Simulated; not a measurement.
# EuHf₇O₁₆: single-point calculation (part 1 of 2)

System: EuHf₇O₁₆ (defect cell, 24 atoms in the cell).
Method: DFT PBE+U, scalar-relativistic, plane waves, PAW, Ueff = 6 eV on Eu f, spin-polarised.

The structure derives from a Materials Project entry. It belongs to a series of runs on one base structure; here: search for the state of the open shells. Figures and captions count atoms from 1; the log counts them from 0 in places.

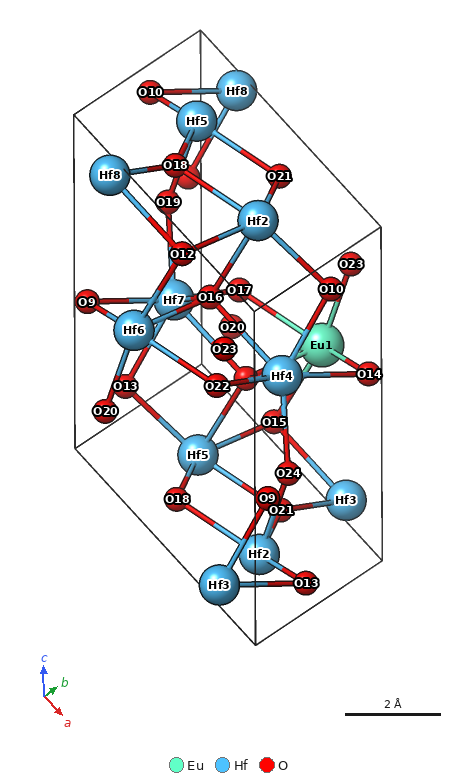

**Figure 1.** The structure (ball-and-stick view of the cell of the calculation, seen slightly off an axis; atoms are numbered from 1 in the order of the input). An atom can appear more than once, as a periodic image.

## The input
```yaml
crystal:
  lattice:
    - [4.2677985334, 0.0, 5.2715318497]
    - [-5.1609175396, 5.2121208449, 0.0053571393]
    - [-5.1609175396, -5.2121208449, 0.0053571393]
  atoms:
    - { symbol: Eu, position: [0.7083732276, 0.9448498408, 0.4877885583], spin: 6.0 }
    - { symbol: Hf, position: [0.7083732276, 0.4448498408, 0.9877885583] }
    - { symbol: Hf, position: [0.7916267724, 0.0122114417, 0.0551501592] }
    - { symbol: Hf, position: [0.7916267724, 0.5122114417, 0.5551501592] }
    - { symbol: Hf, position: [0.2916267724, 0.5551501592, 0.0122114417] }
    - { symbol: Hf, position: [0.2916267724, 0.0551501592, 0.5122114417] }
    - { symbol: Hf, position: [0.2083732276, 0.4877885583, 0.4448498408] }
    - { symbol: Hf, position: [0.2083732276, 0.9877885583, 0.9448498408] }
    - { symbol: O, position: [0.9766481039, 0.1351254423, 0.3923389989] }
    - { symbol: O, position: [0.9766481039, 0.6351254423, 0.8923389989] }
    - { symbol: O, position: [0.5233518961, 0.6076610011, 0.3648745577] }
    - { symbol: O, position: [0.5233518961, 0.1076610011, 0.8648745577] }
    - { symbol: O, position: [0.0233518961, 0.3648745577, 0.1076610011] }
    - { symbol: O, position: [0.0233518961, 0.8648745577, 0.6076610011] }
    - { symbol: O, position: [0.4766481039, 0.8923389989, 0.1351254423] }
    - { symbol: O, position: [0.4766481039, 0.3923389989, 0.6351254423] }
    - { symbol: O, position: [0.3484185087, 0.804973257, 0.4763254661] }
    - { symbol: O, position: [0.3484185087, 0.304973257, 0.9763254661] }
    - { symbol: O, position: [0.1515814913, 0.5236745339, 0.695026743] }
    - { symbol: O, position: [0.1515814913, 0.0236745339, 0.195026743] }
    - { symbol: O, position: [0.6515814913, 0.695026743, 0.0236745339] }
    - { symbol: O, position: [0.6515814913, 0.195026743, 0.5236745339] }
    - { symbol: O, position: [0.8484185087, 0.9763254661, 0.804973257] }
    - { symbol: O, position: [0.8484185087, 0.4763254661, 0.304973257] }
  host:
    lattice:
      - [5.1609175396, 0.0, -0.0053571393]
      - [0.0, 5.2121208449, 0.0]
      - [-0.8931190063, 0.0, 5.2768889889]
    atoms:
      - { symbol: Hf, position: [0.2757348285, 0.4570612825, 0.7083732276] }
      - { symbol: Hf, position: [0.7242651715, 0.9570612825, 0.7916267724] }
      - { symbol: Hf, position: [0.7242651715, 0.5429387175, 0.2916267724] }
      - { symbol: Hf, position: [0.2757348285, 0.0429387175, 0.2083732276] }
      - { symbol: O, position: [0.4491836627, 0.7427864434, 0.9766481039] }
      - { symbol: O, position: [0.5508163373, 0.2427864434, 0.5233518961] }
      - { symbol: O, position: [0.5508163373, 0.2572135566, 0.0233518961] }
      - { symbol: O, position: [0.4491836627, 0.7572135566, 0.4766481039] }
      - { symbol: O, position: [0.0671197856, 0.3286477909, 0.3484185087] }
      - { symbol: O, position: [0.9328802144, 0.8286477909, 0.1515814913] }
      - { symbol: O, position: [0.9328802144, 0.6713522091, 0.6515814913] }
      - { symbol: O, position: [0.0671197856, 0.1713522091, 0.8484185087] }
basis:
  ecutwfc: 420
  xc_grid: 2
kpoints:
  mp_grid: { grid: [1, 1, 1], shift: [0.0, 0.0, 0.0] }
hamiltonian:
  xc: pbe
  hubbard: { sites: [{ species: Eu, l: f, u_eff: 6.0 }] }
scf:
  occupations: { method: gaussian, width: 0.02 }
output:
  forces: true
  stress: false
  eigenvalues: true
  populations: true
  hubbard: { sites: [{ species: Eu, l: f }] }
magnetization:
  spin_polarized: true
```

Command:
```bash
dft run input.yaml --threads 8 --pin off --max-ram 16384MiB --backend cpu --events-out ev --progress --plain --runs-dir out
```

## Output
```
Warning: where an SCF of this run starts from atoms to list the orders of its open shells, Eu (site 0, from 0) starts with 6.32 μB on its 4f shell, in the place of the 6.00 μB that the deck gives it: an open f shell starts with all that it can hold by Hund's first rule. To start from spheres of the given moment, type scf.initial_density.shell_occupations: []
Eu: projections on atomic orbitals take those of the free atom [Kr 4d10] 4f7 5s2 5p6 5d0 6s2, of charge +0.00 (hamiltonian.pseudopotentials.projection_atoms); the dataset's partial waves leave at most 1.0e-3 of an orbital's norm unspanned inside its sphere
Hf: projections on atomic orbitals take those of the free atom [Kr 4d10] 4f14 5s2 5p6 5d2 6s2, of charge +0.00 (hamiltonian.pseudopotentials.projection_atoms); the dataset's partial waves leave at most 4.9e-5 of an orbital's norm unspanned inside its sphere
O: projections on atomic orbitals take those of the free atom [He] 2s2 2p4, of charge +0.00 (hamiltonian.pseudopotentials.projection_atoms); the dataset's partial waves leave at most 1.9e-8 of an orbital's norm unspanned inside its sphere
Engine: dft, aarch64-unknown-linux-gnu
Pseudopotentials: kind: paw
Pseudopotential: Eu, paw, valence charge 17, recommended cutoff 420 eV (normal), Eu.paw
Pseudopotential: Hf, paw, valence charge 26, recommended cutoff 420 eV (normal), Hf.paw
Pseudopotential: O, paw, valence charge 6, recommended cutoff 420 eV (normal), O.paw
Functional definition: PBE
  parameter kappa = 0.804
  parameter beta = 0.06672455060314922
  exchange = pbe_x(kappa = kappa, mu = beta*pi^2/3)
  correlation = pbe_c(beta = beta)
Crystal: 24 atoms, lattice volume = 283.840 Å³
Basis set: ecut = 420 eV, 5549 PW (Γ), exchange–correlation on 96×100×100 points (8 copies of the dense FFT grid, shifted against one another)
Bands: 181, of which v1, the nominal top of the filled ones, is band 148 counted from 1 (147 counted from 0)
Symmetry: 1 space group operations
Space group: P1 (ITA 1), of the structure as read, at distance tolerance 6.6e-5 Å
Magnetic group: BNS 1.1 (UNI 1), of the structure as read, at distance tolerance 6.6e-5 Å
k-points: 1
Non-local potential: Eu, projectors of the file, l = 0: 3, l = 1: 2, l = 2: 2, l = 3: 3
Non-local potential: Hf, projectors of the file, l = 0: 3, l = 1: 2, l = 2: 2, l = 3: 3
Non-local potential: O, projectors of the file, l = 0: 2, l = 1: 2, l = 2: 1
PAW form: soft (Blöchl's): semilocal exchange-correlation on the pseudo side does not see the compensation charge
PAW one-centre angular grid: Eu, 590 points (default); XC on 64 Gauss nodes
PAW one-centre angular grid: Hf, 590 points (default); XC on 64 Gauss nodes
PAW one-centre angular grid: O, 110 points (default); XC on 64 Gauss nodes
Initial density: superposition of atomic densities (chi_scale 0.1, normalization cell, long waves kept (reshape's long-wave potential 0.32 eV rms))
Starting moments: Σ|m| = 6 μB on 1 of 24 sites
Initial wavefunctions: pseudopotential atomic-orbital guess
Functional: x = pbe(κ = 0.804, μ = 0.2195149727645171), c = pbe(β = 0.06672455060314922)
SCF iter   1: F=—  HF=-127941.048234 eV  |F-HF|=—  |Δ(HF+E_count)|=         —  Δρ=6.55e-2 (↑6.55e-2 ↓4.67e-2)  dr2=4.97e1  dr2_m=9.00e-1  M=5.000 μB ∫|m|=6.572 μB  β_m=0.30  ethr=3.10e-3  ⟨swp⟩=6.0  Hψ=1115  notcnv=0  defer=18
Mixer restart at iter 1: flushing history
preconditioner: auto → Resta (q_TF=auto, 2.746 Å⁻¹)  ε∞=5.0  [insulator: Δε(μ)=0.053 eV  Ē_g=18.554 eV  σ=0.020 eV  W_gap=0.94  n_scr=100 (ndim 8)  ℏωp=36.9 eV  f_vac=0.005  D(μ)=9.63/eV (n_scr^D=68)  ε∞_Penn≈5.0]
spin=Collinear: Resta preconditioning applied to the charge; magnetization (m = ρ↑ − ρ↓) channel mixes plain (no charge-response kernel on spin).
SCF iter   2: F=—  HF=-127934.828487 eV  |F-HF|=—  |Δ(HF+E_count)|=    6.22e0  Δρ=3.63e-2 (↑3.63e-2 ↓3.09e-2)  dr2=1.83e1  dr2_m=2.25e-1  M=5.000 μB ∫|m|=6.596 μB  β_m=0.47  ethr=3.10e-3  ⟨swp⟩=2.5  Hψ=716  notcnv=0  defer=55
SCF iter   3: F=—  HF=-127931.018887 eV  |F-HF|=—  |Δ(HF+E_count)|=    3.81e0  Δρ=1.55e-2 (↑1.55e-2 ↓1.32e-2)  dr2=3.51e0  dr2_m=2.84e-2  M=5.000 μB ∫|m|=6.605 μB  β_m=0.52  ethr=3.10e-3  ⟨swp⟩=3.0  Hψ=720  notcnv=0  defer=55
SCF iter   4: F=—  HF=-127930.387644 eV  |F-HF|=—  |Δ(HF+E_count)|=   6.31e-1  Δρ=5.67e-3 (↑5.67e-3 ↓4.82e-3)  dr2=2.40e-1  dr2_m=7.59e-3  M=5.000 μB ∫|m|=6.692 μB  β_m=0.74  ethr=1.19e-3  ⟨swp⟩=4.5  Hψ=721  notcnv=0  defer=55
SCF iter   5: F=—  HF=-127930.666846 eV  |F-HF|=—  |Δ(HF+E_count)|=         —  Δρ=7.82e-3 (↑7.82e-3 ↓2.92e-3)  dr2=2.58e-1  dr2_m=2.99e-2  M=5.000 μB ∫|m|=6.888 μB  β_m=0.74  ethr=8.15e-5  ⟨swp⟩=6.5  Hψ=979  notcnv=0  defer=58
Mixer restart at iter 5: flushing history
SCF iter   6: F=—  HF=-127928.898436 eV  |F-HF|=—  |Δ(HF+E_count)|=         —  Δρ=5.79e-3 (↑5.79e-3 ↓2.44e-3)  dr2=9.81e-2  dr2_m=1.85e-2  M=5.000 μB ∫|m|=6.971 μB  β_m=1.00  ethr=8.15e-5  ⟨swp⟩=7.0  Hψ=754  notcnv=0  defer=57
Mixer restart at iter 6: flushing history
SCF iter   7: F=—  HF=-127930.840550 eV  |F-HF|=—  |Δ(HF+E_count)|=    1.94e0  Δρ=3.51e-3 (↑3.51e-3 ↓2.51e-3)  dr2=8.32e-2  dr2_m=1.78e-3  M=5.000 μB ∫|m|=7.019 μB  β_m=0.74  ethr=1.69e-5  ⟨swp⟩=6.0  Hψ=869  notcnv=0  defer=57
SCF iter   8: F=—  HF=-127930.855794 eV  |F-HF|=—  |Δ(HF+E_count)|=   1.52e-2  Δρ=5.60e-3 (↑5.60e-3 ↓2.13e-3)  dr2=1.59e-1  dr2_m=1.15e-2  M=5.000 μB ∫|m|=7.041 μB  β_m=0.53  ethr=1.69e-5  ⟨swp⟩=4.5  Hψ=718  notcnv=0  defer=57
SCF iter   9: F=—  HF=-127930.831956 eV  |F-HF|=—  |Δ(HF+E_count)|=   2.38e-2  Δρ=6.59e-4 (↑6.59e-4 ↓5.10e-4)  dr2=3.62e-3  dr2_m=2.12e-4  M=5.000 μB ∫|m|=7.030 μB  β_m=0.64  ethr=1.69e-5  ⟨swp⟩=4.0  Hψ=618  notcnv=0  defer=57
SCF iter  10: F=—  HF=-127930.833113 eV  |F-HF|=—  |Δ(HF+E_count)|=   1.16e-3  Δρ=8.43e-4 (↑8.43e-4 ↓3.15e-4)  dr2=3.68e-3  dr2_m=3.47e-4  M=5.000 μB ∫|m|=7.040 μB  β_m=0.62  ethr=1.23e-6  ⟨swp⟩=2.0  Hψ=629  notcnv=0  defer=56
SCF iter  11: F=—  HF=-127930.833496 eV  |F-HF|=—  |Δ(HF+E_count)|=   3.83e-4  Δρ=3.82e-4 (↑3.82e-4 ↓1.07e-4)  dr2=4.15e-4  dr2_m=8.20e-5  M=5.000 μB ∫|m|=7.043 μB  β_m=0.69  ethr=1.23e-6  ⟨swp⟩=2.0  Hψ=651  notcnv=0  defer=56
SCF iter  12: F=—  HF=-127930.833604 eV  |F-HF|=—  |Δ(HF+E_count)|=   1.08e-4  Δρ=2.20e-4 (↑2.20e-4 ↓7.16e-5)  dr2=1.62e-4  dr2_m=2.79e-5  M=5.000 μB ∫|m|=7.044 μB  β_m=0.76  ethr=1.41e-7  ⟨swp⟩=2.5  Hψ=682  notcnv=0  defer=56
SCF iter  13: F=—  HF=-127930.833689 eV  |F-HF|=—  |Δ(HF+E_count)|=   8.53e-5  Δρ=1.14e-4 (↑1.14e-4 ↓4.33e-5)  dr2=4.79e-5  dr2_m=6.07e-6  M=5.000 μB ∫|m|=7.044 μB  β_m=0.81  ethr=5.50e-8  ⟨swp⟩=2.0  Hψ=620  notcnv=0  defer=56
SCF iter  14: F=—  HF=-127930.833738 eV  |F-HF|=—  |Δ(HF+E_count)|=   4.88e-5  Δρ=9.05e-5 (↑9.05e-5 ↓3.52e-5)  dr2=3.47e-5  dr2_m=3.31e-6  M=5.000 μB ∫|m|=7.044 μB  β_m=0.90  ethr=1.62e-8  ⟨swp⟩=2.0  Hψ=643  notcnv=0  defer=56
SCF iter  15: F=—  HF=-127930.833792 eV  |F-HF|=—  |Δ(HF+E_count)|=   5.38e-5  Δρ=7.60e-5 (↑7.60e-5 ↓3.89e-5)  dr2=2.85e-5  dr2_m=1.77e-6  M=5.000 μB ∫|m|=7.044 μB  β_m=0.85  ethr=1.18e-8  ⟨swp⟩=2.0  Hψ=643  notcnv=0  defer=56
SCF iter  16: F=—  HF=-127930.833861 eV  |F-HF|=—  |Δ(HF+E_count)|=   6.92e-5  Δρ=8.61e-5 (↑8.61e-5 ↓3.28e-5)  dr2=2.72e-5  dr2_m=3.46e-6  M=5.000 μB ∫|m|=7.044 μB  β_m=0.62  ethr=9.66e-9  ⟨swp⟩=2.0  Hψ=643  notcnv=0  defer=56
SCF iter  17: F=—  HF=-127930.833929 eV  |F-HF|=—  |Δ(HF+E_count)|=   6.81e-5  Δρ=8.12e-5 (↑8.12e-5 ↓1.82e-5)  dr2=1.94e-5  dr2_m=3.99e-6  M=5.000 μB ∫|m|=7.044 μB  β_m=0.24  ethr=9.23e-9  ⟨swp⟩=2.0  Hψ=643  notcnv=0  defer=56
SCF iter  18: F=—  HF=-127930.833984 eV  |F-HF|=—  |Δ(HF+E_count)|=   5.46e-5  Δρ=2.26e-5 (↑2.26e-5 ↓1.36e-5)  dr2=1.06e-6  dr2_m=3.06e-7  M=5.000 μB ∫|m|=7.044 μB  β_m=0.84  ethr=6.59e-9  ⟨swp⟩=2.0  Hψ=643  notcnv=0  defer=56
SCF iter  19: F=—  HF=-127930.834256 eV  |F-HF|=—  |Δ(HF+E_count)|=         —  Δρ=7.88e-5 (↑7.88e-5 ↓5.10e-6)  dr2=3.28e-6  dr2_m=4.10e-6  M=5.000 μB ∫|m|=7.044 μB  β_m=1.00  ethr=3.59e-10  ⟨swp⟩=3.5  Hψ=768  notcnv=0  defer=56
Mixer restart at iter 19: flushing history
SCF iter  20: F=—  HF=-127931.991878 eV  |F-HF|=—  |Δ(HF+E_count)|=         —  Δρ=9.11e-3 (↑9.11e-3 ↓1.34e-4)  dr2=3.97e-2  dr2_m=5.46e-2  M=5.000 μB ∫|m|=7.046 μB  β_m=1.00  ethr=1.69e-5  ⟨swp⟩=2.0  Hψ=453  notcnv=0  defer=56
Mixer restart at iter 20: flushing history
SCF iter  21: F=—  HF=-127930.760153 eV  |F-HF|=—  |Δ(HF+E_count)|=    1.23e0  Δρ=1.48e-3 (↑1.48e-3 ↓3.92e-4)  dr2=3.87e-3  dr2_m=1.63e-3  M=5.000 μB ∫|m|=7.028 μB  β_m=0.84  ethr=1.69e-5  ⟨swp⟩=4.5  Hψ=810  notcnv=0  defer=56
SCF iter  22: F=—  HF=-127930.762342 eV  |F-HF|=—  |Δ(HF+E_count)|=   2.19e-3  Δρ=6.27e-4 (↑6.27e-4 ↓3.19e-4)  dr2=1.70e-3  dr2_m=1.76e-4  M=5.000 μB ∫|m|=7.034 μB  β_m=0.77  ethr=1.31e-6  ⟨swp⟩=4.0  Hψ=691  notcnv=0  defer=56
SCF iter  23: F=—  HF=-127930.762778 eV  |F-HF|=—  |Δ(HF+E_count)|=         —  Δρ=6.46e-4 (↑6.46e-4 ↓1.69e-4)  dr2=1.32e-3  dr2_m=2.42e-4  M=5.000 μB ∫|m|=7.028 μB  ethr=5.76e-7  ⟨swp⟩=2.0  Hψ=651  notcnv=0  defer=56
Mixer restart at iter 23: flushing history
SCF iter  24: F=—  HF=-127930.834036 eV  |F-HF|=—  |Δ(HF+E_count)|=         —  Δρ=2.04e-5 (↑2.04e-5 ↓5.21e-6)  dr2=8.63e-7  dr2_m=2.61e-7  M=5.000 μB ∫|m|=7.044 μB  β_m=0.77  ethr=3.59e-10  ⟨swp⟩=7.0  Hψ=1354  notcnv=0  defer=43
SCF iter  25: F=—  HF=-127930.834048 eV  |F-HF|=—  |Δ(HF+E_count)|=   1.23e-5  Δρ=1.95e-5 (↑1.95e-5 ↓6.72e-6)  dr2=7.96e-7  dr2_m=2.15e-7  M=5.000 μB ∫|m|=7.044 μB  β_m=0.89  ethr=2.93e-10  ⟨swp⟩=2.0  Hψ=699  notcnv=0  defer=43
SCF iter  26: F=—  HF=-127930.834060 eV  |F-HF|=—  |Δ(HF+E_count)|=   1.21e-5  Δρ=2.15e-5 (↑2.15e-5 ↓6.99e-6)  dr2=1.42e-6  dr2_m=2.27e-7  M=5.000 μB ∫|m|=7.044 μB  β_m=0.25  ethr=2.70e-10  ⟨swp⟩=2.0  Hψ=644  notcnv=0  defer=43
SCF iter  27: F=—  HF=-127930.834077 eV  |F-HF|=—  |Δ(HF+E_count)|=   1.75e-5  Δρ=1.70e-5 (↑1.70e-5 ↓2.57e-6)  dr2=3.94e-7  dr2_m=1.84e-7  M=5.000 μB ∫|m|=7.044 μB  β_m=0.50  ethr=2.70e-10  ⟨swp⟩=2.5  Hψ=645  notcnv=0  defer=43
SCF iter  28: F=—  HF=-127930.834119 eV  |F-HF|=—  |Δ(HF+E_count)|=   4.14e-5  Δρ=1.34e-5 (↑1.34e-5 ↓3.52e-6)  dr2=2.84e-7  dr2_m=1.07e-7  M=5.000 μB ∫|m|=7.044 μB  β_m=0.27  ethr=1.34e-10  ⟨swp⟩=3.5  Hψ=796  notcnv=0  defer=43
SCF iter  29: F=—  HF=-127930.834150 eV  |F-HF|=—  |Δ(HF+E_count)|=   3.16e-5  Δρ=1.28e-5 (↑1.28e-5 ↓2.22e-6)  dr2=1.75e-7  dr2_m=1.07e-7  M=5.000 μB ∫|m|=7.044 μB  β_m=0.66  ethr=9.61e-11  ⟨swp⟩=3.5  Hψ=794  notcnv=0  defer=43
SCF iter  30: F=—  HF=-127930.834222 eV  |F-HF|=—  |Δ(HF+E_count)|=   7.18e-5  Δρ=1.19e-5 (↑1.19e-5 ↓2.81e-6)  dr2=1.52e-7  dr2_m=9.99e-8  M=5.000 μB ∫|m|=7.044 μB  β_m=1.00  ethr=5.92e-11  ⟨swp⟩=4.0  Hψ=1054  notcnv=0  defer=44
SCF iter  31: F=—  HF=-127930.834286 eV  |F-HF|=—  |Δ(HF+E_count)|=   6.33e-5  Δρ=1.99e-5 (↑1.99e-5 ↓8.20e-6)  dr2=1.61e-6  dr2_m=1.70e-7  M=5.000 μB ∫|m|=7.045 μB  β_m=1.00  ethr=5.14e-11  ⟨swp⟩=4.5  Hψ=1068  notcnv=0  defer=46
SCF iter  32: F=—  HF=-127930.834312 eV  |F-HF|=—  |Δ(HF+E_count)|=   2.60e-5  Δρ=2.29e-5 (↑2.29e-5 ↓1.07e-5)  dr2=2.46e-6  dr2_m=1.80e-7  M=5.000 μB ∫|m|=7.045 μB  β_m=1.00  ethr=5.14e-11  ⟨swp⟩=4.0  Hψ=1069  notcnv=0  defer=47
SCF iter  33: F=—  HF=-127930.834323 eV  |F-HF|=—  |Δ(HF+E_count)|=   1.10e-5  Δρ=1.76e-5 (↑1.76e-5 ↓1.25e-5)  dr2=1.96e-6  dr2_m=5.99e-8  M=5.000 μB ∫|m|=7.045 μB  β_m=1.00  ethr=5.14e-11  ⟨swp⟩=4.0  Hψ=1056  notcnv=0  defer=47
SCF iter  34: F=—  HF=-127930.834325 eV  |F-HF|=—  |Δ(HF+E_count)|=   2.73e-6  Δρ=9.11e-6 (↑9.11e-6 ↓5.27e-6)  dr2=4.31e-7  dr2_m=2.82e-8  M=5.000 μB ∫|m|=7.045 μB  β_m=1.00  ethr=5.14e-11  ⟨swp⟩=4.0  Hψ=941  notcnv=0  defer=47
SCF iter  35: F=—  HF=-127930.834328 eV  |F-HF|=—  |Δ(HF+E_count)|=   2.76e-6  Δρ=1.36e-5 (↑1.36e-5 ↓7.79e-6)  dr2=1.01e-6  dr2_m=5.01e-8  M=5.000 μB ∫|m|=7.045 μB  β_m=1.00  ethr=5.14e-11  ⟨swp⟩=3.0  Hψ=793  notcnv=0  defer=47
SCF iter  36: F=—  HF=-127930.834331 eV  |F-HF|=—  |Δ(HF+E_count)|=   3.32e-6  Δρ=1.60e-5 (↑1.60e-5 ↓8.04e-6)  dr2=1.31e-6  dr2_m=8.39e-8  M=5.000 μB ∫|m|=7.045 μB  β_m=1.00  ethr=5.14e-11  ⟨swp⟩=3.0  Hψ=844  notcnv=0  defer=47
SCF iter  37: F=—  HF=-127930.834335 eV  |F-HF|=—  |Δ(HF+E_count)|=   4.04e-6  Δρ=3.26e-5 (↑3.26e-5 ↓1.21e-5)  dr2=4.92e-6  dr2_m=3.90e-7  M=5.000 μB ∫|m|=7.045 μB  β_m=0.51  ethr=5.14e-11  ⟨swp⟩=3.5  Hψ=878  notcnv=0  defer=47  recentre
SCF iter  38: F=—  HF=-127930.834337 eV  |F-HF|=—  |Δ(HF+E_count)|=   2.00e-6  Δρ=8.95e-6 (↑8.95e-6 ↓3.59e-6)  dr2=3.43e-7  dr2_m=3.33e-8  M=5.000 μB ∫|m|=7.045 μB  β_m=0.77  ethr=5.14e-11  ⟨swp⟩=3.5  Hψ=899  notcnv=0  defer=47
SCF iter  39: F=—  HF=-127930.834342 eV  |F-HF|=—  |Δ(HF+E_count)|=   5.05e-6  Δρ=9.86e-6 (↑9.86e-6 ↓3.47e-6)  dr2=3.75e-7  dr2_m=4.92e-8  M=5.000 μB ∫|m|=7.045 μB  β_m=0.88  ethr=5.14e-11  ⟨swp⟩=3.5  Hψ=726  notcnv=0  defer=47
SCF iter  40: F=—  HF=-127930.834345 eV  |F-HF|=—  |Δ(HF+E_count)|=   2.77e-6  Δρ=6.20e-6 (↑6.20e-6 ↓3.01e-6)  dr2=1.65e-7  dr2_m=1.88e-8  M=5.000 μB ∫|m|=7.045 μB  β_m=0.94  ethr=5.14e-11  ⟨swp⟩=3.5  Hψ=724  notcnv=0  defer=47
SCF iter  41: F=—  HF=-127930.834346 eV  |F-HF|=—  |Δ(HF+E_count)|=   5.87e-7  Δρ=7.61e-6 (↑7.61e-6 ↓2.77e-6)  dr2=2.31e-7  dr2_m=2.65e-8  M=5.000 μB ∫|m|=7.045 μB  β_m=0.93  ethr=5.14e-11  ⟨swp⟩=3.0  Hψ=670  notcnv=0  defer=47
SCF iter  42: F=-127930.834346 eV  HF=-127930.834346 eV  |F-HF|=3.96e-8  |Δ(HF+E_count)|=   3.19e-7  Δρ=4.49e-6 (↑4.49e-6 ↓2.14e-6)  dr2=7.95e-8  dr2_m=9.32e-9  M=5.000 μB ∫|m|=7.045 μB  ethr=3.39e-11  ⟨swp⟩=10.0  Hψ=2220  notcnv=0
SCF 1 converged in 42 iterations: F = -127930.834346 eV  dr2 = 7.95e-8
  greatest PAW one-centre occupation: 1.001 electrons in one spin orbital (limit 2), on the Eu atom at site 0 (counted from 0), in its partial waves of l = 0
Initial density: read from a saved state, or passed on in memory by an earlier SCF of this step, an earlier step, the calling program or the single point that the run made first
Starting moments: Σ|m| = 6 μB on 1 of 24 sites; this step starts from the density that it was given
iter 1 solved again at ethr=3.39e-11 eV; its pass at ethr=3.39e-7 eV (dr2=1.12e-7 eV) is discarded
```

Cost: the PBE+U single point behind this (24 atoms in its input) took 22 s of wall time on 8 threads of Arm Neoverse V1, with a peak memory of 0.77 GiB. The machine was shared, and the program was a development build.
